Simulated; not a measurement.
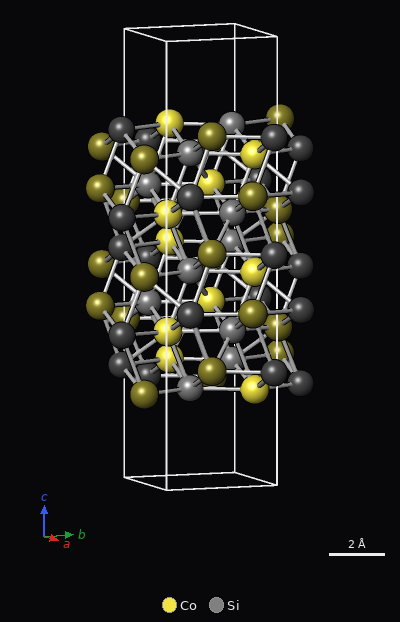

Figure 1. The starting structure (ball-and-stick view of the cell of the calculation, with the vacuum cut short, seen slightly off an axis; neighbours outside the cell are drawn fainter).

**CoSi: geometry relaxation (part 1 of 3)**

System: CoSi (slab, 20 atoms in the cell).
Method: DFT LDA, scalar-relativistic, plane waves, PAW, no spin polarisation.

The structure derives from an entry of the Crystallography Open Database.

**Input file**
```yaml
crystal:
  lattice:
    - [4.3503180116, 0.0, 0.0]
    - [0.0, 4.3503180116, 0.0]
    - [0.0, 0.0, 24.6082162195]
  atoms:
    - { symbol: Co, position: [0.8543119369, 0.8543119369, 0.3047762557] }
    - { symbol: Si, position: [0.6569182686, 0.3430817314, 0.3067615669] }
    - { symbol: Si, position: [0.3430817314, 0.8430817314, 0.3396721305] }
    - { symbol: Co, position: [0.1456880631, 0.3543119369, 0.3416574416] }
    - { symbol: Co, position: [0.6456880631, 0.1456880631, 0.3931678314] }
    - { symbol: Si, position: [0.8430817314, 0.6569182686, 0.3951531425] }
    - { symbol: Si, position: [0.1569182686, 0.1569182686, 0.4280637061] }
    - { symbol: Co, position: [0.3543119369, 0.6456880631, 0.4300490173] }
    - { symbol: Co, position: [0.8543119369, 0.8543119369, 0.4815594071] }
    - { symbol: Si, position: [0.6569182686, 0.3430817314, 0.4835447182] }
    - { symbol: Si, position: [0.3430817314, 0.8430817314, 0.5164552818] }
    - { symbol: Co, position: [0.1456880631, 0.3543119369, 0.5184405929] }
    - { symbol: Co, position: [0.6456880631, 0.1456880631, 0.5699509827] }
    - { symbol: Si, position: [0.8430817314, 0.6569182686, 0.5719362939] }
    - { symbol: Si, position: [0.1569182686, 0.1569182686, 0.6048468575] }
    - { symbol: Co, position: [0.3543119369, 0.6456880631, 0.6068321686] }
    - { symbol: Co, position: [0.8543119369, 0.8543119369, 0.6583425584] }
    - { symbol: Si, position: [0.6569182686, 0.3430817314, 0.6603278695] }
    - { symbol: Si, position: [0.3430817314, 0.8430817314, 0.6932384331] }
    - { symbol: Co, position: [0.1456880631, 0.3543119369, 0.6952237443] }
basis:
  ecutwfc: 420
kpoints:
  mp_grid: { grid: [8, 8, 1] }
hamiltonian:
  xc: lda
scf:
  occupations: { method: gaussian, width: 0.1 }
output:
  forces: true
  eigenvalues: true
  write_density: true
  write_potential: true
  elf: true
  volumetric_format: npy
relax:
  adjacent_minimum: "off"
  f_tol: 0.02
  max_steps: 60
efield:
  axis: 3
  dipole_correction: true
```

Command:
```bash
dft run input.yaml --threads 2 --pin off --max-ram 5120MiB --backend cpu --events-out ev --progress --plain --runs-dir out
```

**The program's output**
```
Engine: dft, x86_64-unknown-linux-gnu
Pseudopotentials: kind: paw
Pseudopotential: Co, paw, valence charge 17, recommended cutoff 420 eV (normal), Co.paw
Pseudopotential: Si, paw, valence charge 4, recommended cutoff 420 eV (normal), Si.paw
Functional definition: SPW92
  exchange = slater_x
  correlation = pw_c
Crystal: 20 atoms, lattice volume = 465.717 Å³
Basis set: ecut = 420 eV, 9107 PW (Γ)
Bands: 126, of which v1, the nominal top of the filled ones, is band 105 counted from 1 (104 counted from 0)
Symmetry: 1 space group operations
k-points: 34 of 64 (time reversal used)
Non-local potential: Co, projectors of the file, l = 0: 3, l = 1: 2, l = 2: 3, l = 3: 1
Non-local potential: Si, projectors of the file, l = 0: 2, l = 1: 2, l = 2: 2
PAW form: soft (Blöchl's): semilocal exchange-correlation on the pseudo side does not see the compensation charge
PAW frozen core: Co, regenerated for the run's functional, and the local potential with it (the file was generated under x = pbe(κ = 0.804, μ = 0.2195149727645171), c = pbe(β = 0.06672455060314922))
PAW frozen core: Si, regenerated for the run's functional, and the local potential with it (the file was generated under x = pbe(κ = 0.804, μ = 0.2195149727645171), c = pbe(β = 0.06672455060314922))
PAW one-centre angular grid: Co, 590 points (default); XC on 64 Gauss nodes
PAW one-centre angular grid: Si, 110 points (default); XC on 64 Gauss nodes
Initial density: superposition of atomic densities (neutral atoms: chi_scale 0, normalization atom), corrected by the library's trained network
Initial wavefunctions: pseudopotential atomic-orbital guess
Functional: x = slater, c = lda
SCF iter   1: F=—  HF=-56723.565714 eV  |F-HF|=—  |Δ(HF+E_count)|=         —  Δρ=7.57e-3  dr2=1.95e-1  ethr=1.77e-3  p=0.000 e·Å  D=1.12e-13 V/Å  ΔV_dip=-0.00 eV  dr2_dipole=4.33e-8  V_vac-E_F(+/−)=4.86/4.86 eV  ⟨swp⟩=9.3  Hψ=23113  notcnv=0  defer=95
efield: sawtooth ramp at fractional position 0.9500 (placed from the atoms, in the widest stretch of the axis that holds none; the zero of the levels goes with the place), width 0.1000; the density the first Hamiltonian is built on has a dipole p = 0.000 e·Å; the dipole correction subtracts the counter field D = 1.12e-13 V/Å, which shifts the + side's vacuum level by -0.00 eV against the − side's; the planar-averaged density in the ramp window peaks in size at 5.4e-5 e/Å³
preconditioner: auto → LDOS  [metal: Δε(μ)=0.006 eV  Ē_g=6.272 eV  σ=0.100 eV  W_gap=0.03  n_scr=114 (ndim 8)  ℏωp=19.6 eV  f_vac=0.491  D(μ)=7.61/eV (n_scr^D=40)  β→1.0]
SCF iter   2: F=—  HF=-56723.558343 eV  |F-HF|=—  |Δ(HF+E_count)|=   7.37e-3  Δρ=8.15e-3  dr2=2.22e-1  ethr=9.31e-5  p=0.000 e·Å  D=6.86e-6 V/Å  ΔV_dip=-0.00 eV  dr2_dipole=2.55e-6  V_vac-E_F(+/−)=4.77/4.77 eV  ⟨swp⟩=2.4  Hψ=9289  notcnv=0  defer=435
SCF iter   3: F=—  HF=-56723.560821 eV  |F-HF|=—  |Δ(HF+E_count)|=   2.48e-3  Δρ=9.36e-3  dr2=2.73e-1  ethr=9.31e-5  p=0.000 e·Å  D=7.78e-7 V/Å  ΔV_dip=-0.00 eV  dr2_dipole=6.34e-7  V_vac-E_F(+/−)=4.78/4.78 eV  ⟨swp⟩=2.9  Hψ=8956  notcnv=0  defer=435
SCF iter   4: F=—  HF=-56723.537011 eV  |F-HF|=—  |Δ(HF+E_count)|=   2.38e-2  Δρ=4.82e-3  dr2=7.53e-2  ethr=9.31e-5  p=0.000 e·Å  D=2.55e-7 V/Å  ΔV_dip=-0.00 eV  dr2_dipole=2.04e-8  V_vac-E_F(+/−)=4.78/4.78 eV  ⟨swp⟩=2.0  Hψ=5274  notcnv=0  defer=435
SCF iter   5: F=—  HF=-56723.530237 eV  |F-HF|=—  |Δ(HF+E_count)|=   6.77e-3  Δρ=1.39e-3  dr2=6.03e-3  ethr=3.59e-5  p=0.000 e·Å  D=1.41e-6 V/Å  ΔV_dip=-0.00 eV  dr2_dipole=1.86e-8  V_vac-E_F(+/−)=4.78/4.78 eV  ⟨swp⟩=2.1  Hψ=5320  notcnv=0  defer=435
SCF iter   6: F=—  HF=-56723.529308 eV  |F-HF|=—  |Δ(HF+E_count)|=   9.30e-4  Δρ=2.76e-4  dr2=2.54e-4  ethr=2.87e-6  p=0.000 e·Å  D=2.19e-7 V/Å  ΔV_dip=-0.00 eV  dr2_dipole=1.49e-11  V_vac-E_F(+/−)=4.78/4.78 eV  ⟨swp⟩=2.0  Hψ=6484  notcnv=0  defer=435
SCF iter   7: F=—  HF=-56723.529308 eV  |F-HF|=—  |Δ(HF+E_count)|=   6.47e-7  Δρ=9.16e-5  dr2=1.76e-5  ethr=1.21e-7  p=0.000 e·Å  D=8.40e-8 V/Å  ΔV_dip=-0.00 eV  dr2_dipole=8.46e-12  V_vac-E_F(+/−)=4.78/4.78 eV  ⟨swp⟩=2.9  Hψ=8557  notcnv=0  defer=435
SCF iter   8: F=-56723.529309 eV  HF=-56723.529311 eV  |F-HF|=1.65e-6  |Δ(HF+E_count)|=   2.61e-6  Δρ=3.62e-5  dr2=3.89e-6  ethr=4.76e-9  p=0.000 e·Å  D=2.44e-7 V/Å  ΔV_dip=-0.00 eV  dr2_dipole=1.67e-10  V_vac-E_F(+/−)=4.78/4.78 eV  ⟨swp⟩=26.6  Hψ=52391  notcnv=0
SCF 1 converged in 8 iterations: F = -56723.529309 eV  dr2 = 3.89e-6
  greatest PAW one-centre occupation: 1.002 electrons in one spin orbital (limit 2), on the Co atom at site 19 (counted from 0), in its partial waves of l = 1
relax step   1: F+E_penalty+E_count = -56723.52930937 eV  Δ(F+E_penalty+E_count) = +0.000e0 eV  max|allowed force component| = 1.289e0 eV/Å  Δτ_max = 0.0000 Å  (8 SCF iters, dr2 threshold 1.00e-5 eV, accepted)
Initial density: handed on by an earlier stage of this run
Initial wavefunctions: those handed on with the density
iter 1 solved again at ethr=2.16e-4 eV; its pass at ethr=3.10e-3 eV (dr2=4.53e-1 eV) is discarded
SCF iter   1: F=—  HF=-56723.830632 eV  |F-HF|=—  |Δ(HF+E_count)|=         —  Δρ=8.36e-3  dr2=4.13e-1  ethr=2.16e-4  p=0.000 e·Å  D=2.44e-7 V/Å  ΔV_dip=-0.00 eV  dr2_dipole=2.49e-10  V_vac-E_F(+/−)=4.78/4.78 eV  ⟨swp⟩=2.0  Hψ=14236  notcnv=0  defer=435
efield: sawtooth ramp at fractional position 0.9500 (handed on by an earlier solve), width 0.1000; the density the first Hamiltonian is built on has a dipole p = 0.000 e·Å; the dipole correction subtracts the counter field D = 2.44e-7 V/Å, which shifts the + side's vacuum level by -0.00 eV against the − side's; the planar-averaged density in the ramp window peaks in size at 6.7e-6 e/Å³
preconditioner: auto → LDOS  [metal: Δε(μ)=0.023 eV  Ē_g=6.307 eV  σ=0.100 eV  W_gap=0.13  n_scr=114 (ndim 8)  ℏωp=19.6 eV  f_vac=0.494  D(μ)=8.43/eV (n_scr^D=50)  β→1.0]
SCF iter   2: F=—  HF=-56723.853510 eV  |F-HF|=—  |Δ(HF+E_count)|=   2.29e-2  Δρ=1.07e-2  dr2=4.81e-1  ethr=1.97e-4  p=0.000 e·Å  D=1.12e-5 V/Å  ΔV_dip=-0.00 eV  dr2_dipole=4.80e-7  V_vac-E_F(+/−)=4.74/4.74 eV  ⟨swp⟩=2.1  Hψ=6293  notcnv=0  defer=435
SCF iter   3: F=—  HF=-56723.795579 eV  |F-HF|=—  |Δ(HF+E_count)|=   5.79e-2  Δρ=1.23e-3  dr2=6.44e-3  ethr=1.97e-4  p=0.000 e·Å  D=5.18e-7 V/Å  ΔV_dip=-0.00 eV  dr2_dipole=4.29e-9  V_vac-E_F(+/−)=4.76/4.76 eV  ⟨swp⟩=2.0  Hψ=6084  notcnv=0  defer=435
SCF iter   4: F=—  HF=-56723.794220 eV  |F-HF|=—  |Δ(HF+E_count)|=   1.36e-3  Δρ=8.61e-4  dr2=2.19e-3  ethr=3.07e-6  p=-0.000 e·Å  D=-2.75e-6 V/Å  ΔV_dip=0.00 eV  dr2_dipole=6.09e-8  V_vac-E_F(+/−)=4.78/4.78 eV  ⟨swp⟩=3.3  Hψ=9568  notcnv=0  defer=435
SCF iter   5: F=—  HF=-56723.794321 eV  |F-HF|=—  |Δ(HF+E_count)|=   1.01e-4  Δρ=5.04e-4  dr2=1.01e-3  ethr=1.04e-6  p=-0.000 e·Å  D=-1.87e-6 V/Å  ΔV_dip=0.00 eV  dr2_dipole=2.59e-8  V_vac-E_F(+/−)=4.78/4.78 eV  ⟨swp⟩=2.0  Hψ=5638  notcnv=0  defer=435
SCF iter   6: F=—  HF=-56723.794406 eV  |F-HF|=—  |Δ(HF+E_count)|=   8.50e-5  Δρ=2.14e-4  dr2=2.49e-4  ethr=4.80e-7  p=-0.000 e·Å  D=-1.57e-6 V/Å  ΔV_dip=0.00 eV  dr2_dipole=3.01e-8  V_vac-E_F(+/−)=4.78/4.78 eV  ⟨swp⟩=2.1  Hψ=5577  notcnv=0  defer=435
SCF iter   7: F=—  HF=-56723.794436 eV  |F-HF|=—  |Δ(HF+E_count)|=   2.97e-5  Δρ=1.40e-4  dr2=7.99e-5  ethr=4.76e-8  p=-0.000 e·Å  D=-4.76e-7 V/Å  ΔV_dip=0.00 eV  dr2_dipole=1.23e-8  V_vac-E_F(+/−)=4.79/4.79 eV  ⟨swp⟩=24.5  Hψ=51950  notcnv=0
SCF iter   8: F=-56723.794438 eV  HF=-56723.794428 eV  |F-HF|=9.68e-6  |Δ(HF+E_count)|=   7.68e-6  Δρ=3.70e-5  dr2=5.55e-6  ethr=3.80e-8  p=-0.000 e·Å  D=-1.64e-7 V/Å  ΔV_dip=0.00 eV  dr2_dipole=2.33e-9  V_vac-E_F(+/−)=4.79/4.79 eV  ⟨swp⟩=16.4  Hψ=47675  notcnv=0
SCF 2 converged in 8 iterations: F = -56723.794438 eV  dr2 = 5.55e-6
relax step   2: F+E_penalty+E_count = -56723.79443771 eV  Δ(F+E_penalty+E_count) = -2.651e-1 eV  max|allowed force component| = 7.461e-1 eV/Å  Δτ_max = 0.0784 Å  (8 SCF iters, dr2 threshold 1.00e-4 eV, accepted)
iter 1 solved again at ethr=1.73e-4 eV; its pass at ethr=3.10e-3 eV (dr2=3.64e-1 eV) is discarded
SCF iter   1: F=—  HF=-56724.005815 eV  |F-HF|=—  |Δ(HF+E_count)|=         —  Δρ=7.87e-3  dr2=3.36e-1  ethr=1.73e-4  p=-0.000 e·Å  D=-1.65e-7 V/Å  ΔV_dip=0.00 eV  dr2_dipole=4.04e-9  V_vac-E_F(+/−)=4.80/4.80 eV  ⟨swp⟩=2.1  Hψ=15420  notcnv=0  defer=426
efield: sawtooth ramp at fractional position 0.9500 (handed on by an earlier solve), width 0.1000; the density the first Hamiltonian is built on has a dipole p = -0.000 e·Å; the dipole correction subtracts the counter field D = -1.65e-7 V/Å, which shifts the + side's vacuum level by +0.00 eV against the − side's; the planar-averaged density in the ramp window peaks in size at 4.2e-6 e/Å³
preconditioner: auto → LDOS  [metal: Δε(μ)=0.012 eV  Ē_g=6.345 eV  σ=0.100 eV  W_gap=0.07  n_scr=114 (ndim 8)  ℏωp=19.6 eV  f_vac=0.497  D(μ)=10.41/eV (n_scr^D=58)  β→1.0]
SCF iter   2: F=—  HF=-56724.028583 eV  |F-HF|=—  |Δ(HF+E_count)|=   2.28e-2  Δρ=1.06e-2  dr2=4.76e-1  ethr=1.60e-4  p=0.000 e·Å  D=2.29e-5 V/Å  ΔV_dip=-0.00 eV  dr2_dipole=8.57e-7  V_vac-E_F(+/−)=4.75/4.75 eV  ⟨swp⟩=2.1  Hψ=7442  notcnv=0  defer=426
SCF iter   3: F=—  HF=-56723.956517 eV  |F-HF|=—  |Δ(HF+E_count)|=   7.21e-2  Δρ=1.91e-3  dr2=1.08e-2  ethr=1.60e-4  p=-0.000 e·Å  D=-3.78e-6 V/Å  ΔV_dip=0.00 eV  dr2_dipole=3.00e-9  V_vac-E_F(+/−)=4.78/4.78 eV  ⟨swp⟩=2.0  Hψ=6295  notcnv=0  defer=426
SCF iter   4: F=—  HF=-56723.954417 eV  |F-HF|=—  |Δ(HF+E_count)|=   2.10e-3  Δρ=8.36e-4  dr2=2.44e-3  ethr=5.14e-6  p=0.000 e·Å  D=2.63e-6 V/Å  ΔV_dip=-0.00 eV  dr2_dipole=2.01e-7  V_vac-E_F(+/−)=4.79/4.79 eV  ⟨swp⟩=3.9  Hψ=10329  notcnv=0  defer=426
SCF iter   5: F=—  HF=-56723.954484 eV  |F-HF|=—  |Δ(HF+E_count)|=   6.77e-5  Δρ=6.85e-4  dr2=2.12e-3  ethr=1.16e-6  p=0.000 e·Å  D=1.85e-6 V/Å  ΔV_dip=-0.00 eV  dr2_dipole=2.51e-9  V_vac-E_F(+/−)=4.80/4.80 eV  ⟨swp⟩=2.5  Hψ=5682  notcnv=0  defer=426
SCF iter   6: F=—  HF=-56723.954428 eV  |F-HF|=—  |Δ(HF+E_count)|=   5.66e-5  Δρ=3.83e-4  dr2=8.34e-4  ethr=1.01e-6  p=0.000 e·Å  D=1.37e-6 V/Å  ΔV_dip=-0.00 eV  dr2_dipole=3.21e-13  V_vac-E_F(+/−)=4.80/4.80 eV  ⟨swp⟩=1.0  Hψ=3856  notcnv=0  defer=426
SCF iter   7: F=—  HF=-56723.954403 eV  |F-HF|=—  |Δ(HF+E_count)|=   2.51e-5  Δρ=1.42e-4  dr2=8.75e-5  ethr=3.97e-7  p=0.000 e·Å  D=1.27e-6 V/Å  ΔV_dip=-0.00 eV  dr2_dipole=2.65e-10  V_vac-E_F(+/−)=4.80/4.80 eV  ⟨swp⟩=2.2  Hψ=5603  notcnv=0  defer=426
SCF iter   8: F=-56723.954435 eV  HF=-56723.954415 eV  |F-HF|=1.93e-5  |Δ(HF+E_count)|=   1.26e-5  Δρ=4.27e-5  dr2=4.80e-6  ethr=1.66e-8  p=0.000 e·Å  D=4.17e-7 V/Å  ΔV_dip=-0.00 eV  dr2_dipole=2.18e-9  V_vac-E_F(+/−)=4.80/4.80 eV  ⟨swp⟩=26.0  Hψ=53567  notcnv=0
SCF 3 converged in 8 iterations: F = -56723.954435 eV  dr2 = 4.80e-6
  greatest PAW one-centre occupation: 1.002 electrons in one spin orbital (limit 2), on the Co atom at site 0 (counted from 0), in its partial waves of l = 1
relax step   3: F+E_penalty+E_count = -56723.95443450 eV  Δ(F+E_penalty+E_count) = -1.600e-1 eV  max|allowed force component| = 1.529e-1 eV/Å  Δτ_max = 0.0837 Å  (8 SCF iters, dr2 threshold 3.48e-5 eV, accepted)
```

Time and hardware: the LDA relaxation behind this (20 atoms in its input) took 15 min (wall time) on 2 threads of Intel Xeon at 2.7 GHz, with a peak memory of 1.8 GiB. The host was shared with other jobs. The program was a development build.
